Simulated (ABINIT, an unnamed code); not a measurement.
# A GW chain in ABINIT: CsI (Pm-3m), part 2 of 2

Wanted: ground state, empty states, screening and self-energy for CsI (Pm-3m).

ABINIT 10.8.3; PBE and many-body steps on it, plane waves. Known limits of the many-body steps: not at the basis limit; no spin-orbit coupling.

So far. Step 3 (Empty states on the mesh, 4×4×4 mesh, 578 bands): On this mesh the gap is 3.883 eV. Step 4 (Screening, 4×4×4 mesh, 526 bands, screening to 326.5 eV): Local fields lower ε∞ by 18 %.

## Step 5: Self-energy, 4×4×4 mesh, 526 bands, screening to 326.5 eV

The self-energy is evaluated for the states that the input lists, and the levels follow from it, in one-shot runs by the linearised quasiparticle equation.

This step: G0W0 on PBE, plane waves, norm-conserving pseudopotentials.

run.abi

```
acell 3*1.0 Angstrom
rprim 
  4.566700000000 0.000000000000 0.000000000000
  0.000000000000 4.566700000000 0.000000000000
  0.000000000000 0.000000000000 4.566700000000
ntypat 2
znucl 55 53
natom 2
typat 1 2
xred 
  0.000000000000 0.000000000000 0.000000000000
  0.500000000000 0.500000000000 0.500000000000
pp_dirpath "pseudos"
pseudos "Cs.upf, I.upf"
ecut 31
ngkpt 4 4 4
nshiftk 1
shiftk 0 0 0
kptopt 1
chksymbreak 0
istwfk *1
occopt 1
irdwfk 1
optdriver 4
nband 526
gwcalctyp 0
ecutsigx 31
symsigma 1
nkptgw 2
kptgw 
  0.5000000000 0.5000000000 0.0000000000
  0.0000000000 0.0000000000 0.0000000000
bdgw 
  6 10
  6 11
ecuteps 12
irdscr 1
ppmodel 1
indata_prefix "in"
outdata_prefix "out"
tmpdata_prefix "tmp"
```

Command:

```bash
$ OMP_NUM_THREADS=1 mpirun -n 4 abinit run.abi > log
```

Numbers of over 12 decimals in the logs are rounded to 6 here.

What it wrote:

```text
.Version 10.8.3 of ABINIT. v10.8.2 released Aug 2026.

 Symmetries : space group Pm -3 m (#221); Bravais cP (primitive cubic)
[... echo of the input left out ...]
== DATASET  1 ==================================================================
-   mpi_nproc: 4, omp_nthreads: 1 (-1 if OMP is not activated)

--- !DatasetInfo
iteration_state: {dtset: 1, }
dimensions: {natom: 2, nkpt: 10, mband: 526, nsppol: 1, nspinor: 1, nspden: 1, mpw: 5400, }
cutoff_energies: {ecut:  31.0, pawecutdg:  -1.0, }
electrons: {nelect:   1.60000000E+01, charge:   0.00000000E+00, occopt:   1.00000000E+00, tsmear:   1.00000000E-02, }

 SIGMA: Calculation of the GW corrections

 Based on a program developped by R.W. Godby, V. Olevano, G. Onida, and L. Reining.
 Incorporated in ABINIT by V. Olevano, G.-M. Rignanese, and M. Torrent.
.Using double precision arithmetic ; gwpc =  8

[... cell and pseudopotentials left out ...]
--------------------------------------------------------------------------------

 ==== K-mesh for the wavefunctions ====
 Number of points in the irreducible wedge :    10
[... list of points left out ...]
 Together with 48 symmetry operations and time-reversal symmetry
 yields    64 points in the full Brillouin Zone.

 ==== Q-mesh for screening function ====
 Number of points in the irreducible wedge :    10
[... list of points left out ...]
 Together with 48 symmetry operations and time-reversal symmetry
 yields    64 points in the full Brillouin Zone.

 vcoul_init : cutoff-mode = AUXILIARY_FUNCTION
 q-points for optical limit:   1
     1)      0.000010    0.000020    0.000030
 setmesh: FFT mesh size selected  =    45x   45x   45
          total number of points  =        91125

 Number of electrons calculated from density =   16.0000; Expected =   16.0000
 average of density, n =  0.024895
 r_s =    2.1245
 omega_plasma =   15.2200 [eV]

 === KS Band Gaps ===
  >>>> For spin  1
   Minimum direct gap =   3.9685 [eV], located at k-point      :   0.0000  0.0000  0.0000
   Fundamental gap    =   3.8826 [eV], Top of valence bands at :   0.5000  0.5000  0.0000
                                       Bottom of conduction at :   0.0000  0.0000  0.0000
 SIGMA fundamental parameters:
 PLASMON POLE MODEL  1
 number of plane-waves for SigmaX                 5257
 number of plane-waves for SigmaC and W           1309
 number of plane-waves for wavefunctions          5257
 number of bands                                   526
 number of independent spin polarizations            1
 number of spinorial components                      1
 number of k-points in IBZ                          10
 number of q-points in IBZ                          10
 number of symmetry operations                      48
 number of k-points in BZ                           64
 number of q-points in BZ                           64
 number of frequencies for dSigma/dE                 9
 frequency step for dSigma/dE [eV]                0.25
 number of omega for Sigma on real axis              0
 max omega for Sigma on real axis  [eV]           0.00
 zcut for avoiding poles [eV]                     0.10

 EPSILON^-1 parameters (SCR file):
 dimension of the eps^-1 matrix on file           1309
 dimension of the eps^-1 matrix used              1309
 number of plane-waves for wavefunctions          5257
 number of bands                                   526
 number of q-points in IBZ                          10
 number of frequencies                               2
 number of real frequencies                          1
 number of imag frequencies                          1

 matrix elements of self-energy operator (all in [eV])

 Perturbative Calculation

--- !SelfEnergy_ee
iteration_state: {dtset: 1, }
kpoint     : [   0.500,    0.500,    0.000, ]
spin       : 1
KS_gap     :    4.255
QP_gap     :    6.132
Delta_QP_KS:    1.876
data: !SigmaeeData |
     Band     E0 <VxcDFT>   SigX SigC(E0)      Z dSigC/dE  Sig(E)    E-E0       E
        6   0.521 -10.693 -14.016   1.345   0.796  -0.257 -12.267  -1.574  -1.053
        7   0.521 -10.693 -14.016   1.345   0.796  -0.257 -12.267  -1.574  -1.053
        8   1.377 -11.175 -14.175   1.165   0.800  -0.250 -12.643  -1.468  -0.091
        9   5.632  -6.875  -3.183  -3.206   0.841  -0.189  -6.466   0.409   6.041
       10   6.310  -7.494  -3.617  -3.252   0.838  -0.193  -6.971   0.523   6.833

--- !SelfEnergy_ee
iteration_state: {dtset: 1, }
kpoint     : [   0.000,    0.000,    0.000, ]
spin       : 1
KS_gap     :    3.968
QP_gap     :    5.814
Delta_QP_KS:    1.846
data: !SigmaeeData |
     Band     E0 <VxcDFT>   SigX SigC(E0)      Z dSigC/dE  Sig(E)    E-E0       E
        6   1.291 -11.162 -14.184   1.172   0.800  -0.250 -12.643  -1.481  -0.190
        7   1.291 -11.162 -14.184   1.172   0.800  -0.250 -12.643  -1.481  -0.190
        8   1.291 -11.162 -14.184   1.172   0.800  -0.250 -12.643  -1.481  -0.190
        9   5.259  -6.867  -3.168  -3.267   0.843  -0.186  -6.503   0.365   5.624
       10   5.570  -6.929  -3.251  -3.155   0.839  -0.191  -6.490   0.439   6.009
       11   5.570  -6.929  -3.251  -3.155   0.839  -0.191  -6.490   0.439   6.009

== END DATASET(S) ==============================================================
================================================================================

 -outvars: echo values of variables after computation  --------
           etotal      0.0000000000E+00
            nband         526
             nkpt          10
          spgroup         221
 [... the other variables as echoed above ...]

 Calculation completed.
```

Numbers from this step:

| Property | Result |
| --- | --- |
| G0W0 gap on the points computed | 5.715 eV |
| starting gap on the mesh | 3.883 eV |
| k of the valence top | 0.5, 0.5, 0 |
| k of the conduction bottom | 0, 0, 0 |
| Z at the valence top | 0.8 |
| Z at the conduction bottom | 0.843 |
| least direct G0W0 gap on the computed points | 5.814 eV |

The gap on the mesh goes from 3.88 eV to 5.71 eV, a correction of +1.83 eV.

Limits: finite bands, cutoff and mesh; no spin-orbit coupling. v1 is the top filled band, c1 the lowest empty one. The levels before and after the correction (eV, zero at the valence-band top of each column):

|  | conduction bottom | valence top |
| --- | --- | --- |
| Kohn-Sham | 3.88 | 0.00 |
| G0W0 | 5.71 | 0.00 |

```
                       level  energy (eV)
Kohn-Sham  (0.5 0.5 0) v3-v2       -0.856
Kohn-Sham     (0.5 0.5 0) v1        0.000
Kohn-Sham     (0.5 0.5 0) c1        4.255
Kohn-Sham     (0.5 0.5 0) c2        4.933
Kohn-Sham            Γ v3-v1       -0.086
Kohn-Sham               Γ c1        3.883
Kohn-Sham            Γ c2-c3        4.194
     G0W0  (0.5 0.5 0) v3-v2       -0.962
     G0W0     (0.5 0.5 0) v1        0.000
     G0W0     (0.5 0.5 0) c1        6.132
     G0W0     (0.5 0.5 0) c2        6.924
     G0W0            Γ v3-v1       -0.099
     G0W0               Γ c1        5.715
     G0W0            Γ c2-c3        6.100
```

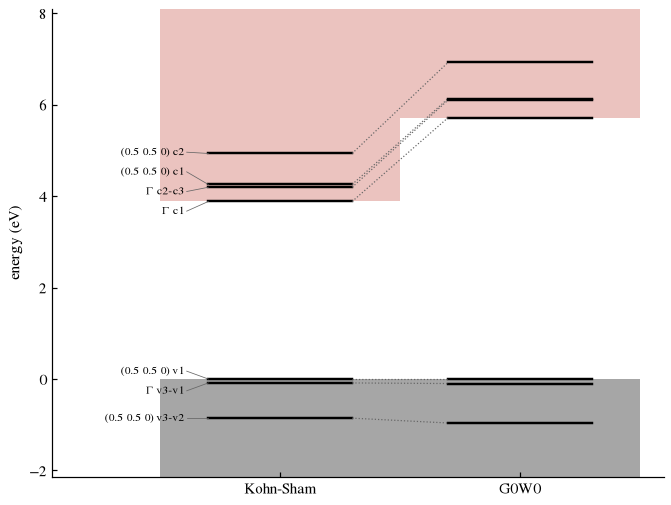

Levels before and after the correction. Shaded: valence and conduction bands.

## Step 7: Results

```yaml
pbe_gap: 3.88 eV, indirect
g0w0_gap_on_the_mesh: 5.71 eV
gw_settings: 4×4×4 mesh, 526 bands, screening to 326.5 eV, Godby-Needs plasmon pole
known_limits: not at the basis limit; no spin-orbit coupling
```

What this shows: G0W0 moves the gap on the mesh from 3.88 eV to 5.71 eV (+1.83 eV), with Z of 0.80 and 0.84 at the edges. Local fields lower the RPA ε∞ on this mesh from 3.80 to 3.12. Only 2 of the mesh's irreducible points were corrected, so a valley elsewhere could overtake. Bands and cutoff are finite, so the gap is not at the basis limit. The miss can reach some tenths of an eV and take either sign; the mesh is an error of its own. In the G0W0 run levels were corrected at 2 k points alone, so a gap called «on the mesh» is the least over those, and an edge elsewhere would be missed. The many-body steps are scalar-relativistic: spin-orbit coupling is not in them.

[Paths, hosts, dates, memory and timing lines, banners, echoed tables and standing remarks are left out of the program output.]

[Logs are printed without paths, hosts, clocks, repeated set-up lines and the standing remarks that a program may print on its own settings, such as how far it seeks lower states.]

[Runs of the session that timed out or met a known fault of the program may be left out.]

[Hosts, paths, dates, database ids (printed as entryN), source tags and the programs' standing remarks are cut or masked in the printed files.]

[G0W0 gaps are taken among the corrected bands and points alone; a level outside them can change the order at an edge.]

[Where the unnamed code stands beside ABINIT at settings called matched, ABINIT's density can come from a denser mesh and the files from another edition; pairs whose starting gaps differed by over 0.03 eV were left out, so agreement reads better than it is.]
